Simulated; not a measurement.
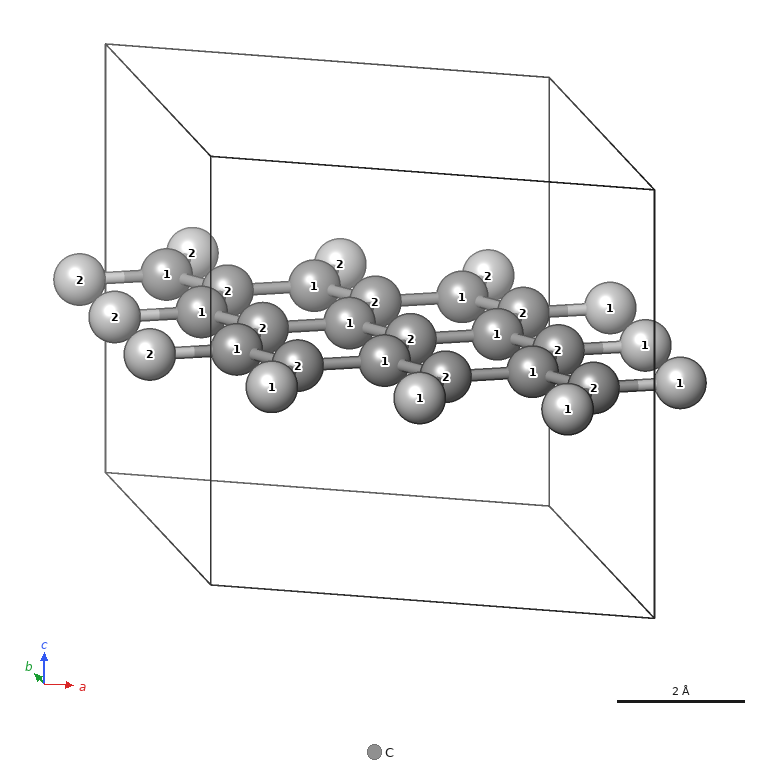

**Figure 1.** The input geometry (ball-and-stick view of the 3 × 3 repeat of the cell, with the vacuum cut short, seen slightly off an axis; neighbours outside the cell are drawn fainter; atoms are numbered from 1 in the order of the input). An atom can appear more than once, as a periodic image. Near neighbours in the periodic cell (some may lie outside the picture): C has 3 C at 1.41 Å.

**Run report: C, single-point calculation**

- system: C (P6/mmm, 2 atoms in the cell)
- method: DFT LDA, scalar-relativistic, plane waves, PAW, no spin polarisation

The structure derives from a Materials Project entry. Figures and captions count atoms from 1; the log counts them from 0 in places.

### Input file
```yaml
crystal:
  lattice:
    - [2.4447828133, 0.0, 0.0]
    - [-1.2223914067, 2.1172440231, 0.0]
    - [0.0, 0.0, 8.5257666231]
  atoms:
    - { symbol: C, position: [0.3333333333, 0.6666666667, 0.0] }
    - { symbol: C, position: [0.6666666667, 0.3333333333, 0.0] }
basis:
  ecutwfc: 420
kpoints:
  mp_grid: { grid: [18, 18, 4] }
hamiltonian:
  xc: lda
scf:
  occupations: { method: gaussian, width: 0.15 }
output:
  forces: true
  stress: true
  eigenvalues: true
  write_density: true
  write_potential: true
  elf: true
  volumetric_format: npy
```

Launch command:
```bash
dft run input.yaml --threads 2 --pin off --max-ram 5120MiB --backend cpu --events-out ev --progress --plain --runs-dir out
```

### Log
```
Engine: dft, x86_64-unknown-linux-gnu
Pseudopotentials: kind: paw
Pseudopotential: C, paw, valence charge 4, recommended cutoff 420 eV (normal), C.paw
Functional definition: SPW92
  exchange = slater_x
  correlation = pw_c
Crystal: 2 atoms, lattice volume = 44.131 Å³
Basis set: ecut = 420 eV, 827 PW (Γ)
Bands: 8, of which v1, the nominal top of the filled ones, is band 4 counted from 1 (3 counted from 0)
Symmetry: 24 space group operations
Space group: P6/mmm (ITA 191), of the structure as read, at distance tolerance 3.5e-5 Å
k-points: 111 of 1296
Non-local potential: C, projectors of the file, l = 0: 2, l = 1: 2, l = 2: 1
PAW form: soft (Blöchl's): semilocal exchange-correlation on the pseudo side does not see the compensation charge
PAW frozen core: C, regenerated for the run's functional, and the local potential with it (the file was generated under x = pbe(κ = 0.804, μ = 0.2195149727645171), c = pbe(β = 0.06672455060314922))
PAW one-centre angular grid: C, 110 points (default); XC on 64 Gauss nodes
Initial density: superposition of atomic densities (neutral atoms: chi_scale 0, normalization atom), corrected by the library's trained network
Initial wavefunctions: pseudopotential atomic-orbital guess
Functional: x = slater, c = lda
SCF iter   1: F=—  HF=-485.916937 eV  |F-HF|=—  |Δ(HF+E_count)|=         —  Δρ=4.32e-3  dr2=3.23e-3  ethr=1.77e-3  ⟨swp⟩=5.6  Hψ=6536  notcnv=0
preconditioner: auto → none  [metal: Δε(μ)=0.000 eV  Ē_g=16.861 eV  σ=0.150 eV  W_gap=0.00  n_scr=4 (ndim 8)  ℏωp=15.8 eV  f_vac=0.571  D(μ)=0.09/eV (n_scr^D=0)  sad-step TF]
SCF iter   2: F=—  HF=-485.916997 eV  |F-HF|=—  |Δ(HF+E_count)|=   5.94e-5  Δρ=2.36e-3  dr2=1.15e-3  ethr=4.03e-5  ⟨swp⟩=1.7  Hψ=1883  notcnv=0
SCF iter   3: F=—  HF=-485.917418 eV  |F-HF|=—  |Δ(HF+E_count)|=   4.21e-4  Δρ=1.98e-4  dr2=1.45e-5  ethr=1.44e-5  ⟨swp⟩=2.8  Hψ=1644  notcnv=0
SCF iter   4: F=—  HF=-485.917486 eV  |F-HF|=—  |Δ(HF+E_count)|=   6.88e-5  Δρ=5.87e-5  dr2=1.53e-6  ethr=1.81e-7  ⟨swp⟩=2.2  Hψ=1462  notcnv=0
iter 5 did not close the SCF: its close was put off for the readings that it lacked (scf_convergence_deferred on its scf_iter line)
SCF iter   5: F=-485.917493 eV  HF=-485.917493 eV  |F-HF|=2.24e-7  |Δ(HF+E_count)|=   6.35e-6  Δρ=7.72e-6  dr2=1.26e-8  ethr=1.91e-8  ⟨swp⟩=2.5  Hψ=1357  notcnv=0
SCF iter   6: F=-485.917493 eV  HF=-485.917493 eV  |F-HF|=7.83e-10  |Δ(HF+E_count)|=   2.28e-7  Δρ=1.54e-6  dr2=5.08e-10  ethr=1.58e-10  ⟨swp⟩=8.3  Hψ=6598  notcnv=0
SCF 1 converged in 6 iterations: F = -485.917493 eV  dr2 = 5.08e-10
  greatest PAW one-centre occupation: 0.670 electrons in one spin orbital (limit 2), on the C atom at site 1 (counted from 0), in its partial waves of l = 0
WARN: The output density's exchange-correlation potential varies sharply where the density is thin. Do not read a vacuum level from v_tot or v_xc, or from such a field of the output density. On a cell that repeats whose density bears no net charge and no dipole along the vacuum's axis use v_es (v_loc + v_h of the components); under efield.dipole_correction with no amplitude use v_es + v_field, which holds any external_charges[].barrier, or the levels of the report's work_function block, which leave it out; under a non-zero efield.amplitude the vacuum is tilted and has no level; on a cell that repeats and bears such a dipole with no correction it is tilted too, and efield.dipole_correction with no amplitude gives each side of its ramp a level where efield: is served; in a cell that repeats whose density bears a net charge (total_charge, or a fill off its count) it is curved and has none; of a slab under crystal.periodic whose density bears no net charge use v_es, which has a level on each side, short of where the two are joined; of another it falls or rises all the way out and has none; of a slab beside external_charges read slab_vacuum_level instead, which it has where they leave it neutral. The grid or the basis barely resolves most such structure, and the values can differ between equally converged runs; as a rule a tighter scf.convergence.dr2_threshold does not remove it. Where the density itself ripples (under the LDA too) a higher basis.ecutwfc lessens it. The files hold the spikes' plane waves up to the density's cutoff. Files: v_tot_of_output_density and the like, and their columns of v_z.tsv (output.write_potential); v_xc_of_output_density and the like, and their columns of v_comp_z.tsv (output.write_potential_components). Measured: with its Gaussian average of σ = 0.25 Å subtracted twice, the exchange-correlation potential is over 0.1 eV at 76 of the grid points where the equally averaged density (valence and model cores) is under 1e-3 e/Å³, and 0.177 eV at the most among them, at an averaged density of 7.1e-6 e/Å³. The input density's (outcome.potential() and, of a run that writes arrays, v_tot and v_xc) is over 0.1 eV, so measured, at 28 points of its own thin density, 0.175 eV at the most. See output.write_potential in the manual, Limitations
SCF converged after 6 iterations
Free energy (F): -485.917493 eV
Harris-Foulkes:  -485.917493 eV  (|F-HF|=7.83e-10)
Internal energy: -485.916448 eV  (E = F + TS)
E sigma→0 (E₀):  -485.916971 eV
Entropy (-TS):   -0.001045 eV (-0.522 meV/atom)
Fermi energy:    0.019105 eV
--- Per-component energies (eV) ---
  E_band       = -73.139708
  E_kinetic    = 183.044539
  E_local      = -1219.504960  (includes V_loc(G=0)·N_el)
  E_nonlocal   = 57.149577
  E_hartree    = 520.035408
  E_xc         = -95.214831
  E_vxc        = -118.383622  (∫ρ·V_xc dr)
  E_paw        = -183.935294  (= ΣΔE_a)
  E_vpaw       = -15.515513  (= ΣTr[D̂ρ^β])
  E_aug_tail   = 0.000020  (compensation charges beyond the density's cutoff)
  E_ewald      = 252.383428
  E_core_change = 0.125665  (= ΣΔE_core)
  E_smearing   = -0.001045  (= −TS)
  E_closure    = 0.000000  (closes the sum)
  Σ components = -485.917493   (vs F -485.917493, Δ=0.00e0)
--- Forces (eV/Å), atoms counted from 1 ---
  atom   1  C     -0.00000000     0.00000000     0.00000000
  atom   2  C      0.00000000    -0.00000000     0.00000000
  max |Σ_I F_I| component: 0.00e0 eV/Å
--- Stress (GPa, compression-positive) ---
       -0.012415      -0.000000       0.000000
       -0.000000      -0.012415       0.000000
        0.000000       0.000000      -0.001790
  P = ⅓ Tr σ = -0.0089 GPa (-0.089 kbar)
--- Band table (eV; the first three rows and the last of 111) ---
  k-point 0: bands = ["-19.4870", "-7.7976", "-3.0034", "-3.0034", "3.1152", "5.4549", "7.0761", "8.4677"]
  k-point 1: bands = ["-19.4870", "-7.7977", "-3.0035", "-3.0035", "3.3024", "4.7677", "8.0043", "8.4670"]
  k-point 2: bands = ["-19.4870", "-7.7976", "-3.0030", "-3.0030", "3.7240", "4.0448", "8.4673", "8.4673"]
  k-point 110: bands = ["-12.4462", "-12.4462", "-10.7666", "0.0189", "0.0189", "10.4305", "13.1239", "13.1239"]
```

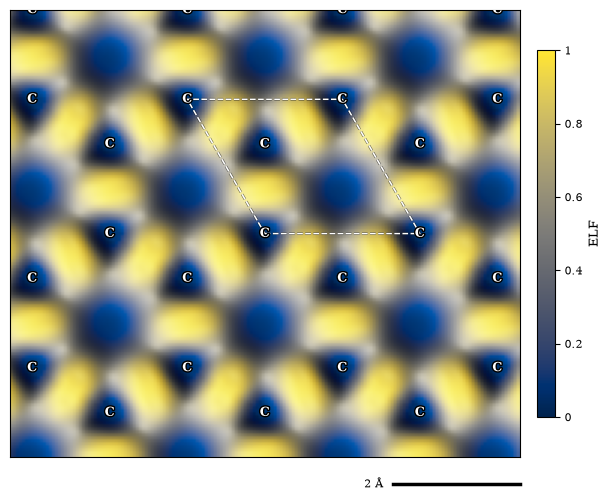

**Figure 2.** Electron localisation function on the (001) plane of the conventional cell. Atoms in the plane: C. Core electrons are frozen (PAW), so the fields are smoothed inside the atomic spheres.

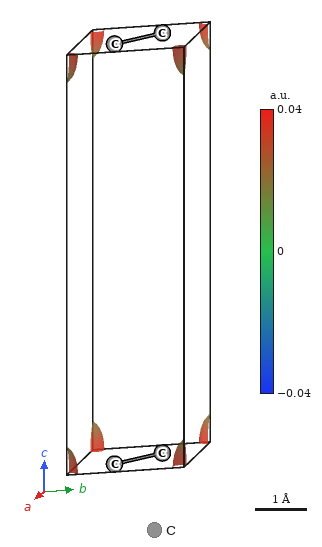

**Figure 3.** Non-covalent interaction (NCI) plot: the surface where the reduced density gradient is 0.5, for densities under 0.05 a.u., coloured by sign(λ₂)ρ; seen slightly off an axis. The outline is the cell set on symmetry axes.

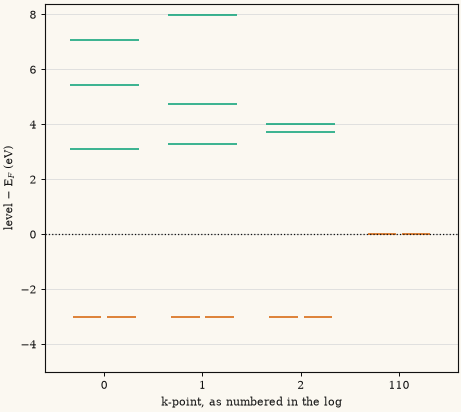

**Figure 4.** Kohn–Sham levels near the Fermi level (dotted) at the few k-points that the log prints; levels within 0.02 eV of each other stand side by side. The system is metallic on the full mesh.

### Summary

| quantity | value |
| --- | --- |
| outcome | converged |
| space group (tolerance 0.01 Å) | P6/mmm (191) |
| electrons treated | 8 |
| free energy | −485.9175 eV |
| Fermi energy | 0.019 eV |
| gap on the k-point mesh | none (metallic) |
| pressure | −0.01 GPa |
| largest force (length of the vector) | under 0.001 eV/Å |
| hardware | 2 threads of AMD EPYC (Zen 5), 16 GiB of memory available, shared host |
| wall time | 0.57 s (CPU time 1 s) |
| peak memory | 0.41 GiB |

### Remarks

The program warns: the exchange-correlation potential is rough where the density is thin.
